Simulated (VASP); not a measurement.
# ZrO2 (Fm-3m): a series in a change of volume

How do the elastic response and the band edges of ZrO2 follow a change of volume?

Calculated with VASP 6.6.1; LDA; plane waves and PAW (Zr_sv, O), in the first sound run; inputs show where later runs differ.

The database entry behind the starting cell differs from later determinations by our own check (about 0.5 % short), so it need not match the best structure at ambient conditions.

### Step 1. The starting structure

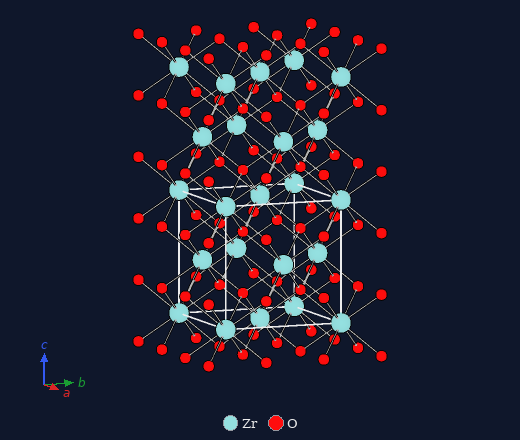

Start, viewed slightly off an axis; zirconium light teal, oxygen red. 1×1×2 cells are drawn. This picture shows the conventional cell, with its axes. Some periodic images of atoms are drawn too.

### Step 2. Relax the crystal, LDA

The series starts from the cell that this level prefers, so that zero strain is near zero stress.

This step took 2 runs in a row; the last is shown.

Level: LDA; plane waves and PAW (Zr_sv, O).

INCAR

```
SYSTEM = ZrO2
PREC = Accurate
ENCUT = 600
EDIFF = 1E-07
NELM = 120
ISMEAR = 0
SIGMA = 0.02
LREAL = .FALSE.
ALGO = Normal
GGA = CA
NBANDS = 18
LASPH = .TRUE.
LORBIT = 11
LWAVE = .FALSE.
LCHARG = .FALSE.
KPAR = 16
IBRION = 2
NSW = 40
ISIF = 3
EDIFFG = -0.005
POTIM = 0.4
```

POSCAR

```
ZrO2
1.0
    0.0000000000      2.5149745101      2.5149745101
    2.5149745101      0.0000000000      2.5149745101
    2.5149745101      2.5149745101      0.0000000000
Zr O
1 2
Direct
    0.0000000000      0.0000000000      0.0000000000
    0.2500000000      0.2500000000      0.2500000000
    0.7500000000      0.7500000000      0.7500000000
```

KPOINTS

```
Automatic mesh
0
Gamma
10 10 10
0 0 0
```

PAW data sets: Zr_sv and O (LDA family, release 64).

On the command line:

```sh
$ mpirun -np 16 vasp_std
```

Log:

```text
[banner, memory and clock lines left out]
running   16 mpi-ranks, on    1 nodes
[...]
|                                                                             |
|           W    W    AA    RRRRR   N    N  II  N    N   GGGG   !!!           |
|           W    W   A  A   R    R  NN   N  II  NN   N  G    G  !!!           |
|           W    W  A    A  R    R  N N  N  II  N N  N  G       !!!           |
|           W WW W  AAAAAA  RRRRR   N  N N  II  N  N N  G  GGG   !            |
|           WW  WW  A    A  R   R   N   NN  II  N   NN  G    G                |
|           W    W  A    A  R    R  N    N  II  N    N   GGGG   !!!           |
|                                                                             |
|     For optimal performance we recommend to set                             |
|       NCORE = 2 up to number-of-cores-per-socket                            |
|     NCORE specifies how many cores store one orbital (NPAR=cpu/NCORE).      |
|     This setting can greatly improve the performance of VASP for DFT.       |
[...]
|     Unfortunately you need to use the default for GW and RPA                |
|     calculations (for HF NCORE is supported but not extensively tested      |
|     yet).                                                                   |
|                                                                             |

 LDA part: xc-table for (Slater(with rela. corr.)+CA(PZ))
 , standard interpolation
 POSCAR, INCAR and KPOINTS ok, starting setup
[...]
entering main loop
       N       E                     dE             d eps       ncg     rms          rms(c)
DAV:   1     0.200305437800E+03    0.20031E+03   -0.15678E+04  1692   0.154E+03
DAV:   2    -0.271947516729E+02   -0.22750E+03   -0.22122E+03  2100   0.379E+02
DAV:   3    -0.371103456283E+02   -0.99156E+01   -0.98775E+01  2244   0.772E+01
DAV:   4    -0.374910139006E+02   -0.38067E+00   -0.38042E+00  2378   0.116E+01
[...]
DAV:  13    -0.313726098023E+02   -0.15256E-06   -0.35160E-06  2034   0.176E-02    0.473E-03
DAV:  14    -0.313726096981E+02    0.10424E-06   -0.48204E-07  1952   0.529E-03    0.392E-03
DAV:  15    -0.313726096809E+02    0.17184E-07   -0.52323E-08   858   0.231E-03
   1 F= -.31372610E+02 E0= -.31372610E+02  d E =-.313726E+02
[...]
reached required accuracy - stopping structural energy minimisation
```

Elapsed: 3.8 s, on 16 MPI ranks of AMD EPYC 9R45, shared host; peak memory 2.4 GiB; 36 s of CPU time.

The logs omit lines about the potential files and the build; timing stands in the text.

From OUTCAR (step 2):

```text
  Total       -0.0015828     -0.0015828     -0.0015828      0.0000000      0.0000000     -0.0000000
  in kB       -0.0797088     -0.0797088     -0.0797088      0.0000000      0.0000000     -0.0000000
  external PRESSURE =      -0.0797088 kB  Pullay stress =       0.0000000 kB

 POSITION                                       TOTAL-FORCE (eV/Angst)
 -----------------------------------------------------------------------------------
      0.00000      0.00000      0.00000        -0.000000      0.000000      0.000000
      1.25749      1.25749      1.25749         0.000000     -0.000000      0.000000
      3.77246      3.77246      3.77246        -0.000000      0.000000     -0.000000
 -----------------------------------------------------------------------------------
    total drift:                                0.000000      0.000000      0.000000

  FREE ENERGIE OF THE ION-ELECTRON SYSTEM (eV)
  ---------------------------------------------------
  free  energy   TOTEN  =       -31.3726096809 eV

  energy  without entropy=      -31.3726096809  energy(sigma->0) =      -31.37260968

 reached required accuracy - stopping structural energy minimisation

[... 3 further parts left out ...]
[key lines of the parts left out:]
E-fermi :   7.5500
```

Numbers from this step:

| Property | Result |
| --- | --- |
| energy(sigma→0) of the program | -31.3726 eV |
| stress, compression positive | xx, yy, zz -0.01, -0.01, -0.01 GPa |
| volume | 31.815 Å³ |
| ionic steps | 1 |

### Step 3. Relax at fixed volume, LDA

One member in full: the volume is scaled by 0.98, and shape and atoms relax at that volume.

Level: LDA; plane waves and PAW (Zr_sv, O).

INCAR: that of step 2 with these lines changed.

```diff
@@ -15,7 +15,7 @@
 LCHARG = .FALSE.
-KPAR = 16
+KPAR = 4
 IBRION = 2
 NSW = 40
-ISIF = 3
-EDIFFG = -0.005
+ISIF = 4
+EDIFFG = -0.004
 POTIM = 0.4
```

POSCAR

```
ZrO2
1.0
    0.0000000000      2.4980949780      2.4980949780
    2.4980949780      0.0000000000      2.4980949780
    2.4980949780      2.4980949780      0.0000000000
Zr O
1 2
Direct
    0.0000000000      0.0000000000      0.0000000000
    0.2500000000      0.2500000000      0.2500000000
    0.7500000000      0.7500000000      0.7500000000
```

KPOINTS is that of step 2.

On the command line:

```sh
$ mpirun -np 4 vasp_std
```

Log:

```text
[banner, memory and clock lines left out]
running    4 mpi-ranks, on    1 nodes
[...]
LDA part: xc-table for (Slater(with rela. corr.)+CA(PZ))
 , standard interpolation
 POSCAR, INCAR and KPOINTS ok, starting setup
[...]
entering main loop
       N       E                     dE             d eps       ncg     rms          rms(c)
DAV:   1     0.201511693625E+03    0.20151E+03   -0.15810E+04  1692   0.154E+03
DAV:   2    -0.273900702826E+02   -0.22890E+03   -0.22270E+03  2030   0.385E+02
DAV:   3    -0.370951830287E+02   -0.97051E+01   -0.96652E+01  2272   0.762E+01
DAV:   4    -0.374427062243E+02   -0.34752E+00   -0.34730E+00  2288   0.114E+01
[...]
DAV:  12    -0.313594451102E+02    0.31961E-04   -0.11466E-04  1838   0.959E-02    0.610E-03
DAV:  13    -0.313594452037E+02   -0.93573E-07   -0.35992E-06  1996   0.176E-02    0.502E-03
DAV:  14    -0.313594451191E+02    0.84653E-07   -0.36709E-07  1850   0.477E-03
   1 F= -.31359445E+02 E0= -.31359445E+02  d E =-.313594E+02
[...]
reached required accuracy - stopping structural energy minimisation
```

The job ended after 8.2 s (4 MPI ranks; peak memory 0.52 GiB).

From OUTCAR (step 3):

```text
  Total        1.1074082      1.1074082      1.1074082     -0.0000000      0.0000000     -0.0000000
  in kB       56.9064463     56.9064463     56.9064463     -0.0000000      0.0000000     -0.0000000
  external PRESSURE =      56.9064463 kB  Pullay stress =       0.0000000 kB

 POSITION                                       TOTAL-FORCE (eV/Angst)
 -----------------------------------------------------------------------------------
      0.00000      0.00000      0.00000        -0.000000      0.000000     -0.000000
      1.24905      1.24905      1.24905         0.000000     -0.000000      0.000000
      3.74714      3.74714      3.74714        -0.000000      0.000000     -0.000000
 -----------------------------------------------------------------------------------
    total drift:                                0.000000      0.000000      0.000000

  FREE ENERGIE OF THE ION-ELECTRON SYSTEM (eV)
  ---------------------------------------------------
  free  energy   TOTEN  =       -31.3594451191 eV

  energy  without entropy=      -31.3594451191  energy(sigma->0) =      -31.35944512

[... 2 parts as in an earlier step ...]

[... 2 further parts left out ...]
[key lines of the parts left out:]
E-fermi :   7.7856
```

Numbers from this step:

```
energy(sigma→0) of the program : -31.3594 eV
stress, compression positive   : xx, yy, zz 5.69, 5.69, 5.69 GPa
ionic steps                    : 1
```

(Part 1 of 3 ends here.)

[Lines on the potential files, build, host, timing and source positions are cut from VASP's logs without a mark.]

[Logs are printed without paths, hosts, clocks, repeated set-up lines and the standing remarks that a program may print on its own settings, such as how far it seeks lower states.]

[Hosts, paths, dates, database ids (printed as entryN), source tags and the programs' standing remarks are cut or masked in the printed files.]

[In band tables of VASP the shares of atoms and orbitals are scaled to a sum of 1 inside the atoms' spheres.]
